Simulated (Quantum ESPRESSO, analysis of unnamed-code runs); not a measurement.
## Vibrations at H_i in BP (F-43m) from displaced atoms (Quantum ESPRESSO)

Aim: the highest vibrational modes at H_i in BP (F-43m), charge +1, from forces under small displacements. Model: a cell of 54 host atoms with 1 H put in.

Main program and level: Quantum ESPRESSO 7.5; Quantum ESPRESSO plane-wave DFT, PBE, GBRV 1.5 PBE potentials; relaxation and finite-displacement force constants of a defect supercell.

**1. The starting structure**

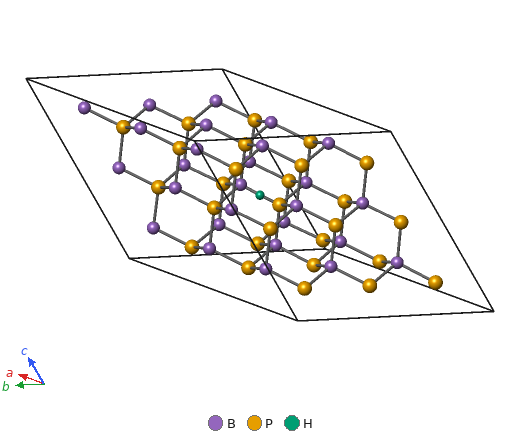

Start, viewed from a free direction; boron purple, phosphorus orange, hydrogen teal.

The cell holds 55 atoms: 27 B, 27 P and 1 H. Its edges and angles: a = 9.645 Å, b = 9.645 Å, c = 9.645 Å, α = 60.0°, β = 60.0°, γ = 60.0°. It derives from BP. Nearest the centre at fractional (0.292, 0.625, 0.625): H55 at 0.03 Å, P10 at 0.99 Å, B35 at 1.00 Å, B17 at 2.45 Å, P16 at 2.46 Å, B29 at 2.48 Å, P28 at 2.48 Å, B33 at 2.48 Å. The cell carries charge +1.

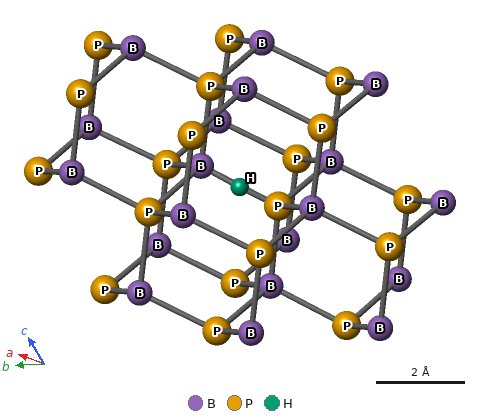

The atoms within 5 Å of the centre.

The host's cell was relaxed beforehand at this level; the supercell's shortest repeat is 9.6 Å, and it is sampled at the zone centre.

**2. Relaxation**

Harmonic modes want a structure without forces; the start is slightly displaced and has no symmetry.

pw.in

```
&CONTROL
  calculation = 'relax'
  prefix = 'pwscf'
  outdir = './tmp'
  pseudo_dir = './pseudo'
  tprnfor = .true.
  disk_io = 'low'
  nstep = 90
  forc_conv_thr = 0.00047
  etot_conv_thr = 0.0001
/
&SYSTEM
  ibrav = 0
  A = 9.64496583
  nat = 55
  ntyp = 3
  ecutwfc = 45
  ecutrho = 360
  nbnd = 116
  occupations = 'smearing'
  smearing = 'fd'
  degauss = 0.00073499
  tot_charge = 1
  nosym = .true.
/
&ELECTRONS
  conv_thr = 6d-08
  electron_maxstep = 100
  mixing_beta = 0.5
/
&IONS
  ion_dynamics = 'bfgs'
/
ATOMIC_SPECIES
B     10.8100 b_pbe_v1.4.uspp.F.UPF
P     30.9738 p_pbe_v1.5.uspp.F.UPF
H      1.0080 h_pbe_v1.4.uspp.F.UPF
CELL_PARAMETERS alat
   0.0000000000    0.7071067809    0.7071067809
   0.7071067809    0.0000000000    0.7071067809
   0.7071067809    0.7071067809    0.0000000000
ATOMIC_POSITIONS alat
B      0.0000019132    0.0004646137   -0.0004263434
P      0.3521683283    0.3528462794    0.3520111664
B      0.2357957966    0.2377865838   -0.0007654872
P      0.5882906786    0.5900174607    0.3541084267
B      0.4715684625    0.4699574423   -0.0000454929
P      0.8260392574    0.8228673679    0.3528416994
B      0.2327454493   -0.0020055090    0.2328379655
P      0.5888900334    0.3515822381    0.5896775253
B      0.4716483023    0.2354115424    0.2317881567
P      0.8241201276    0.5891802214    0.5894318707
B      0.7047270901    0.4706615114    0.2341804523
P      1.0594022552    0.8266078371    0.5879997604
B      0.4713539424    0.0013754168    0.4704968962
P      0.8247841905    0.3537251860    0.8250571055
B      0.7052015552    0.2358206748    0.4735177838
P      1.0582540281    0.5905921760    0.8251435323
B      0.9418114166    0.4745155994    0.4725899987
P      1.2944972791    0.8250737999    0.8258547877
B     -0.0002935969    0.2367643329    0.2355988116
P      0.3545911042    0.5914928634    0.5882048504
B      0.2360181846    0.4706839775    0.2359001901
P      0.5874093075    0.8240569723    0.5889505238
B      0.4728022921    0.7088878479    0.2336438894
P      0.8237220710    1.0616662456    0.5861570087
B      0.2349819314    0.2355509582    0.4733594498
P      0.5903278224    0.5887467634    0.8243846962
B      0.4710154129    0.4737739371    0.4707388496
P      0.8244856227    0.8255062631    0.8247700870
B      0.7067999615    0.7053741665    0.4713866023
P      1.0599703070    1.0624737514    0.8259736044
B      0.4713669721    0.2367417368    0.7065782106
P      0.8265941943    0.5892472533    1.0615674567
B      0.7050991638    0.4719436828    0.7044812598
P      1.0574947964    0.8244843840    1.0592605901
B      0.9430641787    0.7105978612    0.7058132722
P      1.2953920650    1.0609796188    1.0614269133
B     -0.0002743494    0.4710842546    0.4724970019
P      0.3543619589    0.8233503225    0.8248347671
B      0.2357571390    0.7054668302    0.4718086264
P      0.5879213436    1.0621719446    0.8252576725
B      0.4715434115    0.9418898648    0.4712200568
P      0.8218509852    1.2946028493    0.8255222052
B      0.2323918799    0.4727211793    0.7043912247
P      0.5904325422    0.8236429810    1.0618716704
B      0.4716081780    0.7047166715    0.7090494764
P      0.8272000764    1.0605578306    1.0602341726
B      0.7068581534    0.9412924693    0.7088153201
P      1.0598158575    1.2962828196    1.0594264246
B      0.4704308421    0.4694173827    0.9447640549
P      0.8247182717    0.8264601273    1.2963831544
B      0.7060268338    0.7065987150    0.9419377613
P      1.0606725495    1.0600765506    1.2958959888
B      0.9406650606    0.9415542220    0.9453814571
P      1.2953185195    1.2947230888    1.2968870469
H      0.8860720877    0.6459201305    0.6478571552
K_POINTS gamma
```

Started as:

```bash
$ OMP_NUM_THREADS=1 mpirun -n 4 pw.x -in pw.in > pw.out
```

Output:

```text
[shortened: banners, details of potentials and solvers, and blank lines are left out]
     gamma-point specific algorithms are used
     bravais-lattice index     =            0
     lattice parameter (alat)  =      18.2263  a.u.
     unit-cell volume          =    4281.3791 (a.u.)^3
     number of atoms/cell      =           55
     number of atomic types    =            3
     number of electrons       =       216.00
     number of Kohn-Sham states=          116
     kinetic-energy cutoff     =      45.0000  Ry
     charge density cutoff     =     360.0000  Ry
     scf convergence threshold =      6.0E-08
     mixing beta               =       0.5000
     number of iterations used =            8  plain     mixing
     energy convergence thresh.=      1.0E-04
     force convergence thresh. =      4.7E-04
     Exchange-correlation=  SLA  PW   PBX  PBC
                           (   1   4   3   4   0   0   0)
     nstep                     =           90
     crystal axes: (cart. coord. in units of alat)
               a(1) = (   0.000000   0.707107   0.707107 )
               a(2) = (   0.707107   0.000000   0.707107 )
               a(3) = (   0.707107   0.707107   0.000000 )
     PseudoPot. # 1 for B  read from file:
     b_pbe_v1.4.uspp.F.UPF
     Pseudo is Ultrasoft + core correction, Zval =  3.0
     PseudoPot. # 2 for P  read from file:
     p_pbe_v1.5.uspp.F.UPF
     Pseudo is Ultrasoft + core correction, Zval =  5.0
[...]
PseudoPot. # 3 for H  read from file:
     h_pbe_v1.4.uspp.F.UPF
     Pseudo is Ultrasoft, Zval =  1.0
     atomic species   valence    mass     pseudopotential
     B                 3.00    10.81000     B ( 1.00)
     P                 5.00    30.97380     P ( 1.00)
     H                 1.00     1.00800     H ( 1.00)
     No symmetry found
     site n.     atom                  positions (alat units)
         1        B      tau(   1) = (   0.0000019   0.0004646  -0.0004263  )
         2        P      tau(   2) = (   0.3521683   0.3528463   0.3520112  )
         3        B      tau(   3) = (   0.2357958   0.2377866  -0.0007655  )
         4        P      tau(   4) = (   0.5882907   0.5900175   0.3541084  )
[...]
number of k points=     1  Fermi-Dirac smearing, width (Ry)=  0.0007
                       cart. coord. in units 2pi/alat
        k(    1) = (   0.0000000   0.0000000   0.0000000), wk =   2.0000000
     Dense  grid:   246705 G-vectors     FFT dimensions: ( 120, 120, 120)
     Smooth grid:    87260 G-vectors     FFT dimensions: (  80,  80,  80)
     starting charge     216.9881, renormalised to     216.0000
     Self-consistent Calculation
     iteration #  1     ecut=    45.00 Ry     beta= 0.50
     total energy              =    -592.84407634 Ry
     estimated scf accuracy    <       4.52896006 Ry
     iteration #  2     ecut=    45.00 Ry     beta= 0.50
     total energy              =    -593.24182638 Ry
     estimated scf accuracy    <       0.41638914 Ry
     iteration #  3     ecut=    45.00 Ry     beta= 0.50
     total energy              =    -593.28511056 Ry
     estimated scf accuracy    <       0.09749019 Ry
[...]
c_bands:  1 eigenvalues not converged
[...]
estimated scf accuracy    <       0.00000206 Ry
[... 135 further cycles ...]
     iteration #  6     ecut=    45.00 Ry     beta= 0.50
     total energy              =    -593.77417840 Ry
     estimated scf accuracy    <          2.8E-09 Ry
     iteration #  7     ecut=    45.00 Ry     beta= 0.50
     total energy              =    -593.77417840 Ry
     estimated scf accuracy    <          1.0E-09 Ry
     iteration #  8     ecut=    45.00 Ry     beta= 0.50
     End of self-consistent calculation
          k = 0.0000 0.0000 0.0000 ( 11038 PWs)   bands (ev):
    -6.2570  -4.7442  -4.3540  -4.3295  -4.3276  -4.2631  -4.2512  -4.2504
    -4.2347  -3.7398  -3.6484  -3.6474  -3.6192  -3.5755  -3.5753  -2.0671
    -1.8874  -1.8855  -1.8131  -1.7963  -1.7942  -1.7812  -1.7704  -1.7683
    -1.7656  -1.7462  -1.7437   0.7522   1.1553   1.1589   1.3825   1.4095
[...]
the Fermi energy is     9.3695 ev
!    total energy              =    -593.77417840 Ry
     estimated scf accuracy    <          7.7E-11 Ry
     smearing contrib. (-TS)   =      -0.00000000 Ry
     internal energy E=F+TS    =    -593.77417840 Ry
     The total energy is F=E-TS. E is the sum of the following terms:
     one-electron contribution =     179.41137880 Ry
     hartree contribution      =      36.30544594 Ry
     xc contribution           =    -243.37881328 Ry
     ewald contribution        =    -566.11218986 Ry
     convergence has been achieved in   8 iterations
     Forces acting on atoms (cartesian axes, Ry/au):
     atom    1 type  1   force =     0.00022672    0.00010984    0.00010758
     atom    2 type  2   force =     0.00007072   -0.00007898   -0.00013243
     atom    3 type  1   force =    -0.00004806   -0.00009077   -0.00000568
     atom    4 type  2   force =     0.00002342   -0.00018654   -0.00001197
[...]
Total force =     0.001652     Total SCF correction =     0.000018
     Energy error            =      7.4E-06 Ry
     Gradient error          =      6.3E-04 Ry/Bohr
     number of scf cycles    =  16
     number of bfgs steps    =  15
     energy             old  =    -593.7741710353 Ry
     energy             new  =    -593.7741784034 Ry
     CASE: energy            _new < energy            _old
     new trust radius        =       0.0008753772 bohr
     new conv_thr            =       0.0000000006 Ry
ATOMIC_POSITIONS (alat)
B                0.0004157210        0.0006304538        0.0003427941
P                0.3495615403        0.3517530916        0.3514088932
B                0.2352575504        0.2364840102       -0.0000196715
P                0.5867454662        0.5852150929        0.3514897708
[...]
Self-consistent Calculation
     iteration #  1     ecut=    45.00 Ry     beta= 0.50
     total energy              =    -593.77418055 Ry
     estimated scf accuracy    <       0.00000122 Ry
     iteration #  2     ecut=    45.00 Ry     beta= 0.50
     total energy              =    -593.77418063 Ry
     estimated scf accuracy    <       0.00000092 Ry
     iteration #  3     ecut=    45.00 Ry     beta= 0.50
     total energy              =    -593.77418076 Ry
     estimated scf accuracy    <       0.00000063 Ry
[...]
estimated scf accuracy    <       0.00000004 Ry
     iteration #  5     ecut=    45.00 Ry     beta= 0.50
     total energy              =    -593.77418086 Ry
     estimated scf accuracy    <          7.8E-09 Ry
     iteration #  6     ecut=    45.00 Ry     beta= 0.50
     total energy              =    -593.77418087 Ry
     estimated scf accuracy    <          7.7E-10 Ry
     iteration #  7     ecut=    45.00 Ry     beta= 0.50
     End of self-consistent calculation
          k = 0.0000 0.0000 0.0000 ( 11038 PWs)   bands (ev):
    -6.2570  -4.7442  -4.3541  -4.3296  -4.3277  -4.2632  -4.2509  -4.2503
    -4.2347  -3.7403  -3.6481  -3.6473  -3.6193  -3.5755  -3.5751  -2.0668
    -1.8874  -1.8852  -1.8134  -1.7965  -1.7943  -1.7806  -1.7708  -1.7686
    -1.7658  -1.7463  -1.7437   0.7538   1.1552   1.1590   1.3821   1.4092
[...]
the Fermi energy is     9.3695 ev
!    total energy              =    -593.77418087 Ry
     estimated scf accuracy    <          3.0E-10 Ry
     smearing contrib. (-TS)   =      -0.00000000 Ry
     internal energy E=F+TS    =    -593.77418087 Ry
     The total energy is F=E-TS. E is the sum of the following terms:
     one-electron contribution =     179.40858564 Ry
     hartree contribution      =      36.30673327 Ry
     xc contribution           =    -243.37879219 Ry
     ewald contribution        =    -566.11070759 Ry
     convergence has been achieved in   7 iterations
     Forces acting on atoms (cartesian axes, Ry/au):
     atom    1 type  1   force =     0.00014597    0.00004664    0.00008009
     atom    2 type  2   force =     0.00000137   -0.00011177   -0.00004645
     atom    3 type  1   force =    -0.00003751   -0.00001255   -0.00001388
     atom    4 type  2   force =     0.00004924   -0.00008291    0.00000411
[...]
Total force =     0.001059     Total SCF correction =     0.000041
     Energy error            =      2.5E-06 Ry
     Gradient error          =      4.5E-04 Ry/Bohr
     bfgs converged in  17 scf cycles and  16 bfgs steps
     (criteria: energy <  1.0E-04 Ry, force <  4.7E-04 Ry/Bohr)
     End of BFGS Geometry Optimization
     Final energy             =    -593.7741808686 Ry
Begin final coordinates
ATOMIC_POSITIONS (alat)
B                0.0004157210        0.0006304538        0.0003427941
P                0.3495615403        0.3517530916        0.3514088932
B                0.2352575504        0.2364840102       -0.0000196715
P                0.5867454662        0.5852150929        0.3514897708
[...]
End final coordinates
   JOB DONE.
```

It took 5 min on 4 MPI ranks of Arm Neoverse V2, shared host; peak memory 1.3 GiB; 20 min of CPU time.

Step by step:

| step | energy less that of the first step (eV) |
| --- | --- |
| 0 | 0.0000 |
| 1 | -4.2099 |
| 2 | -5.7360 |
| 3 | -6.1343 |
| 4 | -6.3214 |
| 5 | -6.3409 |
| 6 | -6.3607 |
| 7 | -6.3807 |
| 8 | -6.3881 |
| 9 | -6.3917 |
| 10 | -6.3935 |
| 11 | -6.3943 |
| 12 | -6.3947 |
| 13 | -6.3951 |
| 14 | -6.3953 |
| 15 | -6.3954 |
| 16 | -6.3954 |

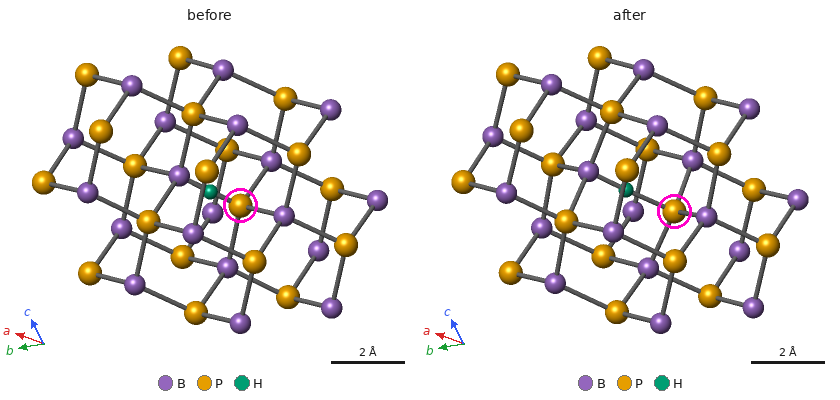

Before and after: the atoms that start within 5 Å of the centre. P10, which moves most, is ringed if it is among them.

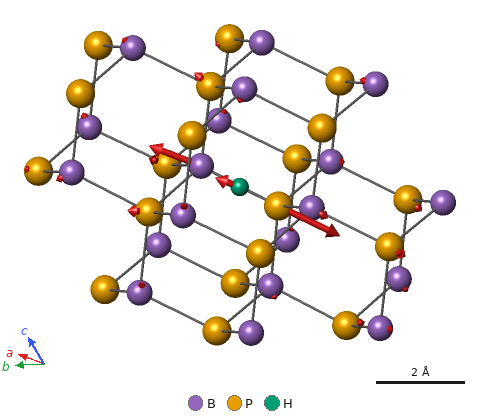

Displacements in the relaxation near the centre, exaggerated; the longest in the cell stands for 0.43 Å.

The atoms that moved most (Å):

| atom | dx | dy | dz | length |
| --- | --- | --- | --- | --- |
| P10 | -0.247 | -0.247 | -0.252 | 0.431 |
| B35 | 0.206 | 0.173 | 0.221 | 0.348 |
| H55 | 0.102 | 0.062 | 0.087 | 0.148 |
| P16 | 0.080 | 0.002 | 0.059 | 0.100 |
| P12 | 0.064 | 0.042 | 0.022 | 0.080 |
| P46 | -0.069 | -0.023 | -0.022 | 0.076 |
| B17 | -0.020 | -0.057 | -0.041 | 0.073 |
| P28 | 0.008 | 0.048 | 0.053 | 0.071 |

From the first step to the last the energy fell by 6.395 eV, and the largest move was 0.43 Å (P10).

**3. Displaced atoms**

Forces at +u and −u give one row of force constants by a central difference; the threshold is tighter, since small differences of forces are read.

6 atoms, the light atom and those nearest to it (P10, P12, P16, P28, B35 and H55) are moved by ±0.015 Å along x, y and z, one at a time: 36 runs. The first:

pw.in

```
&CONTROL
  calculation = 'scf'
  prefix = 'pwscf'
  outdir = './tmp'
  pseudo_dir = './pseudo'
  tprnfor = .true.
  disk_io = 'low'
/
&SYSTEM
  ibrav = 0
  A = 9.64496583
  nat = 55
  ntyp = 3
  ecutwfc = 45
  ecutrho = 360
  nbnd = 116
  occupations = 'smearing'
  smearing = 'fd'
  degauss = 0.00073499
  tot_charge = 1
  nosym = .true.
/
&ELECTRONS
  conv_thr = 1d-09
  electron_maxstep = 100
  mixing_beta = 0.5
  startingpot = 'file'
  startingwfc = 'file'
/
ATOMIC_SPECIES
B     10.8100 b_pbe_v1.4.uspp.F.UPF
P     30.9738 p_pbe_v1.5.uspp.F.UPF
H      1.0080 h_pbe_v1.4.uspp.F.UPF
CELL_PARAMETERS alat
   0.0000000000    0.7071067809    0.7071067809
   0.7071067809    0.0000000000    0.7071067809
   0.7071067809    0.7071067809    0.0000000000
ATOMIC_POSITIONS alat
B      0.0004157210    0.0006304538    0.0003427941
P      0.3495615403    0.3517530917    0.3514088933
[... 7 atom lines left out ...]
P      0.8000396255    0.5635641966    0.5632627364
[... 6 atom lines left out ...]
B      0.9397197549    0.4686021650    0.4682978806
[... 11 atom lines left out ...]
B      0.7041390742    0.7052467353    0.4689289434
[... 3 atom lines left out ...]
B      0.7038172879    0.4688945083    0.7046943830
[... 1 atom line left out ...]
B      0.9643725450    0.7285498801    0.7287072889
[... 19 atom lines left out ...]
H      0.8966864971    0.6523553254    0.6569169347
K_POINTS gamma
```

Output:

```text
[shortened: banners, details of potentials and solvers, and blank lines are left out]
[banner, memory and clock lines left out]
     gamma-point specific algorithms are used
     bravais-lattice index     =            0
     lattice parameter (alat)  =      18.2263  a.u.
     unit-cell volume          =    4281.3791 (a.u.)^3
     number of atoms/cell      =           55
     number of atomic types    =            3
     number of electrons       =       216.00
     number of Kohn-Sham states=          116
     kinetic-energy cutoff     =      45.0000  Ry
     charge density cutoff     =     360.0000  Ry
     scf convergence threshold =      1.0E-09
     mixing beta               =       0.5000
     number of iterations used =            8  plain     mixing
     Exchange-correlation=  SLA  PW   PBX  PBC
                           (   1   4   3   4   0   0   0)
     crystal axes: (cart. coord. in units of alat)
               a(1) = (   0.000000   0.707107   0.707107 )
[...]
The initial density is read from file :
     ./tmp/pwscf.save/charge-density
     Self-consistent Calculation
     iteration #  1     ecut=    45.00 Ry     beta= 0.50
     total energy              =    -593.77199592 Ry
     estimated scf accuracy    <       0.00592737 Ry
     iteration #  2     ecut=    45.00 Ry     beta= 0.50
[...]
total energy              =    -593.77401165 Ry
     estimated scf accuracy    <          1.4E-09 Ry
     iteration # 12     ecut=    45.00 Ry     beta= 0.50
[...]
k = 0.0000 0.0000 0.0000 ( 11038 PWs)   bands (ev):
    -6.2574  -4.7465  -4.3566  -4.3280  -4.3264  -4.2663  -4.2495  -4.2491
[...]
the Fermi energy is     9.3720 ev
!    total energy              =    -593.77401165 Ry
     estimated scf accuracy    <          6.5E-11 Ry
[...]
convergence has been achieved in  12 iterations
     Forces acting on atoms (cartesian axes, Ry/au):
     atom    1 type  1   force =    -0.00005729   -0.00007925   -0.00004198
[...]
Total force =     0.015615     Total SCF correction =     0.000017
```

It took 21 s on 4 MPI ranks; peak memory 1.3 GiB; 85 s of CPU time.

Force on H55 when it is itself moved (eV/Å):

| move | Fx | Fy | Fz |
| --- | --- | --- | --- |
| −x | 0.0912 | 0.0940 | 0.0881 |
| +x | -0.1148 | -0.1056 | -0.1069 |
| −y | 0.0863 | 0.1088 | 0.0926 |
| +y | -0.1133 | -0.1200 | -0.1132 |
| −z | 0.0844 | 0.0966 | 0.0993 |
| +z | -0.1106 | -0.1092 | -0.1169 |

The 36 runs took 12 min together.

**4. The modes**

The force constants among the moved atoms are symmetrised, corrected on the diagonal by the sum over all atoms, weighted by the masses and diagonalised.

Frequencies (cm⁻¹): 235, 243, 271, 342, 342, 418, 429, 453, 453, 471, 475, 479, 510, 516, 665, 815, 816, 2414.

The highest, neighbours within 1.3 cm⁻¹ together:

| mode (cm⁻¹) | modes | mostly on | share |
| --- | --- | --- | --- |
| 2414 | 1 | H55 | 0.95 |
| 816 | 2 | B35 | 0.81 |
| 665 | 1 | B35 | 0.76 |
| 516 | 1 | 4 P atoms | 0.69 |
| 510 | 1 | 3 P atoms | 0.72 |
| 479 | 1 | 4 P atoms | 0.98 |
| 475 | 1 | 4 P atoms | 0.96 |
| 471 | 1 | 4 P atoms | 0.96 |

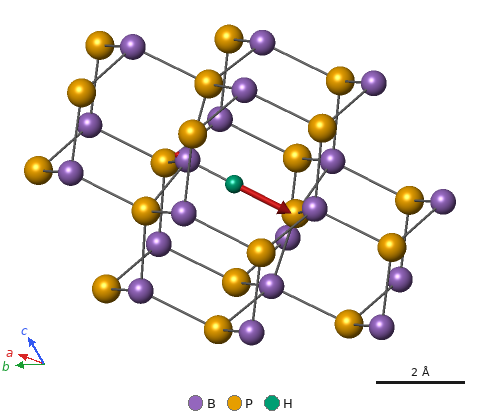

Displacements in the mode at 2414 cm⁻¹; arrows are exaggerated.

With one mass changed (modes that lie mostly on that atom and can be followed):

| atom | new mass (u) | mode (cm⁻¹) | with the new mass (cm⁻¹) | old over new |
| --- | --- | --- | --- | --- |
| H55 | 2.014 | 2414 | 1753 | 1.377 |

**5. Results**

```json
{
 "atoms displaced": "6",
 "highest modes": "2414, 816 (2 modes), 665, 516 cm⁻¹",
 "highest mode lies on": "H55, share 0.95"
}
```

**Reading.** The highest mode lies at 2414 cm⁻¹, with a share of 0.95 on H55. In the relaxed cell the nearest neighbours of H55 are B35 at 1.20 Å, P10 at 1.56 Å and P16 at 2.42 Å. A mass of 2.01 u on H55 moves the 2414 cm⁻¹ mode to 1753 cm⁻¹, a ratio of 1.377 against 1.414 for the atom alone on a fixed wall. The host's spectrum isn't part of this session; modes inside it are discrete here only because the other atoms are held. The runs told in this session's steps took 17 min of wall time together, on 4 MPI ranks. Limits: harmonic modes at zero temperature, one cell at the zone centre, and PBE's own bond lengths, which move frequencies by a few per cent; hydrogen in a bridge or a short hydrogen bond is strongly anharmonic, and modes on the outer displaced atoms depend on the cut.

[Logs are printed without paths, hosts, clocks, repeated set-up lines and the standing remarks that a program may print on its own settings, such as how far it seeks lower states.]

[Hosts, paths, dates, database ids (printed as entryN), source tags and the programs' standing remarks are cut or masked in the printed files.]
